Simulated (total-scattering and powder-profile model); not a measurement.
# When intensities mislead: texture in Cu₁₀Sb₃

Cu₁₀Sb₃, hexagonal, space group P6₃/m (No. 176), a = 10.077 Å and c = 4.302 Å (computed by DFT). The lines were simulated for Cu Kα₁ and Kα₂ radiation, once for crystallites that point in all directions alike and once for a sample with a preferred orientation. Lines that stand closer than their width are drawn as one, and each pattern is scaled to its own strongest.

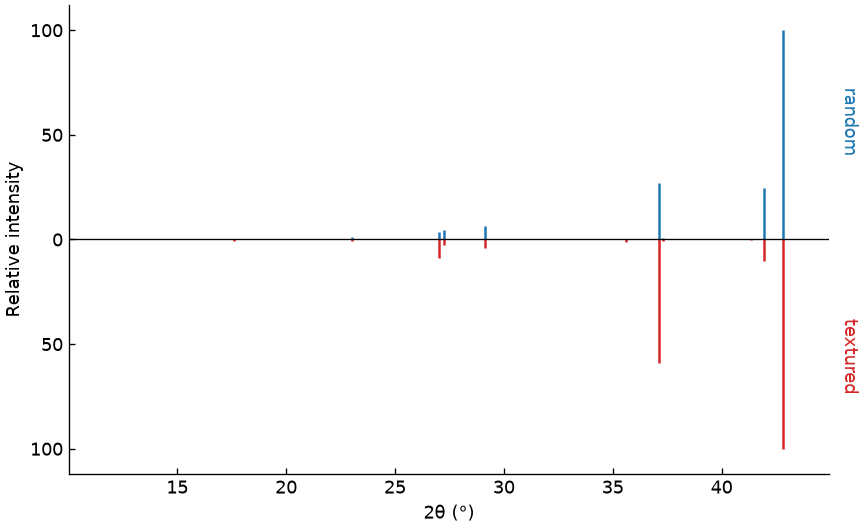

(130) at 37.1° changes most, from 27 % to 59 % of the strongest peak. The texture follows the March–Dollase function with parameter 0.5, under 1: crystallites lie mostly with (110) planes parallel to the sample's surface, as plates do, and reflections of planes near to them gain. All lines stay in place. Only the intensities mislead, for instance when they are used to find atomic positions or phase fractions. Whether Cu₁₀Sb₃ takes this structure at room conditions isn't tested here.
